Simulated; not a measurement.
# H_S in CaS (Fm-3m), charge +1, part 2 of 2

Aim: the structure, spin and electronic states of H_S in CaS (Fm-3m) with charge +1. The model is a cell of 64 host atoms with 1 S taken out and 1 H put in.

Plane-wave PAW DFT, PBE; relaxation and single points of a defect supercell at fixed charge in a uniform background.

So far: Starting point; Geometry, PBE.

## Step 3: Single point on the relaxed structure

Level of this step: plane-wave PAW DFT, PBE; single point of a charged defect supercell on the structure relaxed with PBE.

The relaxed structure is kept and the sampling changed to a 2×2×2 shifted mesh. This run also reports how far each state near the gap is spread.

The sampling is now a 2×2×2 shifted mesh.

Input file qp1.point/input.yaml:

```yaml
crystal:
  checkpoint: "../qp1.relax_smeared.run"
  host: checkpoint
total_charge: 1
basis:
  ecutwfc: 420
  xc_grid: 2
hamiltonian:
  xc: pbe
kpoints:
  mp_grid: { grid: [2, 2, 2], shift: [0.5, 0.5, 0.5] }
scf:
  occupations: { method: fermi_dirac, width: 0.01 }
  max_iter: 60
output:
  forces: true
  eigenvalues: true
  charged_corrections:
    epsilon: 4.99
    static_epsilon: 12.18
    defect_position: [0.25, 0.5, 0.5]
  eigenstates: { localisation: true }
  populations: true
  band_densities: [{ bands: [v1, v1] }, { bands: [c1, c1] }]
  write_density: true
  write_potential: true
  volumetric_format: npy
  elf: true
checkpoint:
  read: "../qp1.relax_smeared.run"
  write: "../qp1.point.run"
  compress: false
  write_wavefunctions: false
  write_every: 100000
```

The run is started by

```bash
dft run input.yaml --threads 4 --pin off --max-ram 7536MiB --backend cpu --events-out ev --progress --plain --runs-dir out
```

Numbers of over 12 decimals in the logs are rounded to 6 here.

The log of the run:

```text
[...]
Warning: the atoms were moved onto the symmetric positions of the space group found under crystal.symmetry.tolerance 1.0e-5 (fractional; [...]
Warning: checkpoint.read: the run can stay near the saved state's solution: 51 site(s) moved relative to the saved geometry (max |Δs| = 3.211e-6 fractional); [...]
crystal.checkpoint: the structure is that of <dir>, a `relax` run, at its step 6: its result, under pbe at a charge of 1 e; 64 atoms read, 0 with a starting moment; crystal.structure_sha256 for this input is
[...]
Crystal: 64 atoms, lattice volume = 1490.795 Å³
Basis set: ecut = 420 eV, 29039 PW (Γ), exchange–correlation on 160×160×160 points (8 copies of the dense FFT grid, shifted against one another)
Bands: 317, of which v1, the nominal top of the filled ones, is band 253 counted from 1 (252 counted from 0)
Symmetry: 2 space group operations
[...]
k-points: 3 of 8 (time reversal used)
[...]
iter 1 solved again at ethr=8.03e-6 eV; its pass at ethr=3.10e-3 eV (dr2=4.06e-2 eV) is discarded
[...]
SCF iter   6: F=-86262.357640 eV  HF=-86262.357640 eV  |F-HF|=2.04e-8  |Δ(HF+E_count)|=   1.03e-6  Δρ=1.51e-6  dr2=4.57e-8  ethr=1.98e-11  ⟨swp⟩=28.0  Hψ=8866  notcnv=0
SCF 1 converged in 6 iterations: F = -86262.357640 eV  dr2 = 4.57e-8
[...]
SCF converged after 6 iterations
Free energy (F): -86262.357640 eV
[...]
Internal energy: -86262.357640 eV  (E = F + TS)
E sigma→0 (E₀):  -86262.357640 eV
Fermi energy:    7.048472 eV
[...]
--- Forces (eV/Å), atoms counted from 1 ---
  atom   1  Ca     0.00696962     0.00010103    -0.00029387
  atom   2  Ca     0.00517611     0.00560643     0.00513722
  [... 9 atoms left out ...]
  atom  12  Ca     0.00001177     0.05128937    -0.00015084
  [... 6 atoms left out ...]
  atom  19  Ca    -0.00093026     0.00093026     0.05250935
  [... 5 atoms left out ...]
  atom  25  Ca     0.05252774     0.00091138    -0.00119841
  [... 1 atom left out ...]
  atom  27  Ca     0.00005463    -0.00005463    -0.05139803
  atom  28  Ca    -0.00091138    -0.05252774    -0.00119841
  atom  29  S     -0.01751659    -0.00037235     0.01764549
  atom  30  S     -0.01759537     0.01759537     0.00070175
  atom  31  H      0.00038013    -0.00038013     0.00051733
  atom  32  S      0.00037235     0.01751659     0.01764549
  [... 24 atoms left out ...]
  atom  57  Ca    -0.05128937    -0.00001177    -0.00015084
  [... 7 atoms left out ...]
  max |Σ_I F_I| component: 6.64e-5 eV/Å
--- Charged-cell corrections in eV (Makov–Payne, q = +1.000 e, ε = 4.990 of the electrons, 12.180 with the ions) ---
[...]
E_corr1          = +0.358361  (monopole, q²α_M/2εL)
  F Makov-Payne    = n/a  (the rows are of the electrons' constant alone; dft place-levels tells what screens the charge)
[...]
--- Band table (eV) ---
[...]
[... further k-points left out ...]
--- Löwdin populations: 64 sites ---
  site symbol       q [e]
     0     Ca      8.4334
     1     Ca      8.4339
  [... 9 atoms left out ...]
    11     Ca      8.4392
  [... 6 atoms left out ...]
    18     Ca      8.4392
  [... 5 atoms left out ...]
    24     Ca      8.4392
  [... 1 atom left out ...]
    26     Ca      8.4392
    27     Ca      8.4392
    28      S      7.2876
    29      S      7.2876
    30      H      1.6210
    31      S      7.2876
  [... 24 atoms left out ...]
    56     Ca      8.4392
  [... 7 atoms left out ...]
  spilling = 0.016964 (of n_electrons = 506.000000)
--- Band densities, each state counted as filled ---
  window                                       electrons  max residual (eV)  cut levels
  bands: [v1, v1]                               2.000000             3.5e-9           3
  bands: [c1, c1]                               2.000000             4.1e-4           0
```

It took 3.6 min on 4 threads of Arm Neoverse N1, shared host; peak memory 5.7 GiB.

Under PBE at a 2×2×2 shifted mesh the largest force component on this structure is 0.05 eV/Å.

States next to the filling edge at the first k-point, on the run's own zero (eigenstates.tsv). The participation number counts the atoms that a state is spread over, of 64; bands count from 0.

```
spin  band  energy (eV)  occupation  participation  largest share on  share
both   247        5.182        2.00           30.8               S55   0.06
both   248        5.247        2.00           32.9                S6   0.06
both   249        5.247        2.00           32.9                S5   0.06
both   250        5.296        2.00           35.0               S13   0.04
both   251        5.527        2.00           35.2               S39   0.04
both   252        5.527        2.00           35.2               S39   0.04
both   253        8.563        0.00           56.3              Ca12   0.03
both   254        8.616        0.00           58.8              Ca11   0.02
both   255        8.616        0.00           58.8              Ca59   0.02
both   256        8.935        0.00           56.9              Ca36   0.03
both   257        8.941        0.00           58.1              Ca12   0.02
```

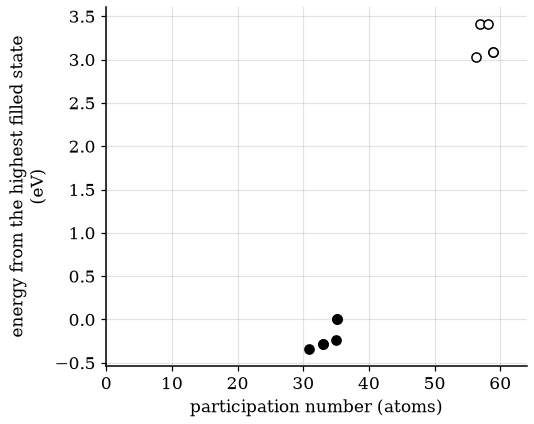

States next to the filling edge at the first k-point: energy against spread. Filled marks are occupied, open marks empty.

Under PBE at the first k-point of a 2×2×2 shifted mesh, the highest filled state is spread over 35 of 64 atoms, and the lowest empty one, 3.04 eV above it, is spread over 56 of 64 atoms.

Löwdin populations of the atoms near the centre, and their excess over far atoms of the same element, which can also hold differences between inequivalent host sites (the log counts sites from 0):

| atom | distance from the centre (Å) | electrons | excess |
| --- | --- | --- | --- |
| H31 | 0.01 | 1.621 | - |
| Ca28 | 2.92 | 8.439 | 0.006 |
| Ca25 | 2.92 | 8.439 | 0.006 |
| Ca27 | 2.92 | 8.439 | 0.006 |
| Ca19 | 2.92 | 8.439 | 0.006 |
| Ca57 | 2.93 | 8.439 | 0.006 |
| Ca12 | 2.93 | 8.439 | 0.006 |
| S30 | 3.99 | 7.288 | 0.001 |

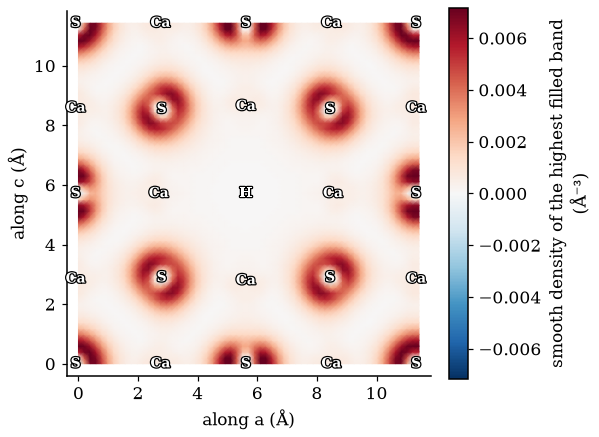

Smooth density of the highest filled band in the ac plane at fractional y = 0.500, through the centre, with atoms of Ca and S and H within 0.45 Å of it.

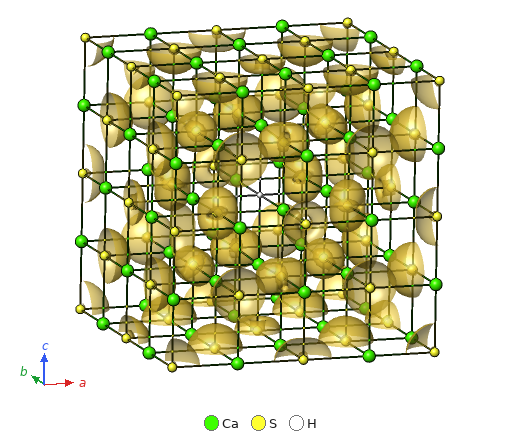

Surface of smooth density of the highest filled band = 0.0047 Å⁻³, which holds about 50 % of the integral of its size. H lies hidden behind other atoms in this view.

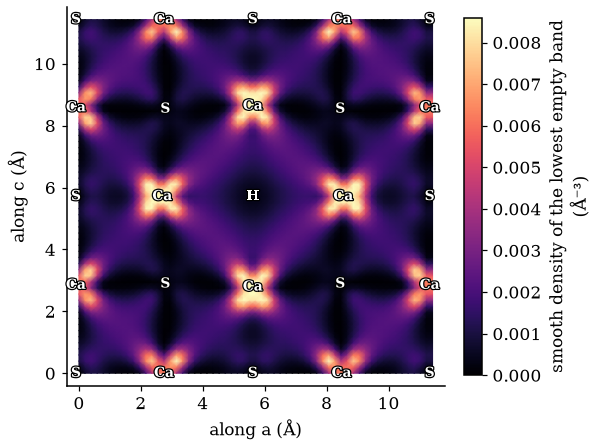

Smooth density of the lowest empty band in the ac plane at fractional y = 0.500, through the centre, with atoms of Ca and S and H within 0.45 Å of it.

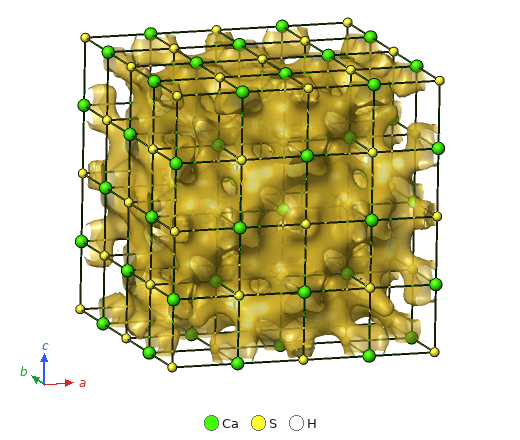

Surface of smooth density of the lowest empty band = 0.0011 Å⁻³, which holds about 70 % of the integral of its size. H lies hidden behind other atoms in this view.

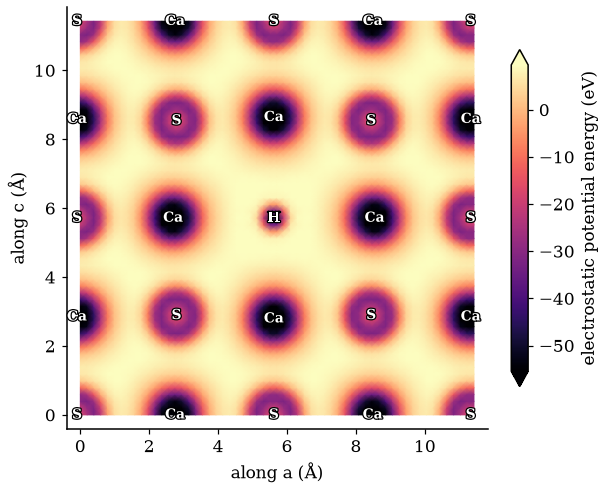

Electrostatic potential energy in the ac plane at fractional y = 0.500, through the centre, with atoms of Ca and S and H within 0.45 Å of it. With pseudopotentials it is smooth inside the atoms' cores, unlike the true potential.

From the caveats of place-levels on the PBE run of this state at a 2×2×2 shifted mesh, each cut to its opening words:

- charge +1: it parts from the run at its places by a charge that spreads by about 4 Å along one vector (2 Å or more is wide), by its potential at epsilon 4.99, taken for [...]

## Step 4: What came out

* charge: +1
* total moment: none, the run has no spin polarisation
* energy gained in the first finished relaxation of this state as set up: 0.60 eV, from the randomly displaced start
* largest displacement from the ideal sites: 0.07 Å
* neighbours of H31: Ca 2.92, Ca 2.92, Ca 2.92, Ca 2.92, Ca 2.92, Ca 2.92 Å
* move of H31 off its site: 0.00 Å
* highest filled state at the first k-point: spread over 35 of 64 atoms
* lowest empty state at the first k-point: 3.04 eV above it, spread over 56 of 64 atoms

In words: At charge +1 the cell relaxes by 0.60 eV from its start (a figure that depends in part on that start) in its first finished relaxation; after the last one (PBE) atoms stand up to 0.07 Å from the ideal sites; at the first k-point the highest filled state is spread over 35 of 64 atoms and the lowest empty one lies 3.04 eV above it. place-levels (PBE) holds charge +1 at 0 μB. The energy fell by 0.599 eV from the randomly displaced start; against the sites as typed, Ca27 ends farthest off, by 0.07 Å, once the mean shift is taken out. Against a neutral run at the same places, place-levels reads the difference in charge as wide (3.99 Å where it is widest against the cell, wide from 1.98 Å); the carrier so read can be that of either run. Keep in mind: PBE makes the gap too small and tends to spread out bound carriers.

[Logs are printed without paths, hosts, clocks, repeated set-up lines and the standing remarks that a program may print on its own settings, such as how far it seeks lower states.]

[Hosts, paths, dates, database ids (printed as entryN), source tags and the programs' standing remarks are cut or masked in the printed files.]

[A defect's name tells the site on which it was built; relaxed atoms can leave that site.]

[For some hosts the program warned that the k-mesh of the response run may be too coarse for force constants and the static dielectric constant; such warnings are not shown here.]
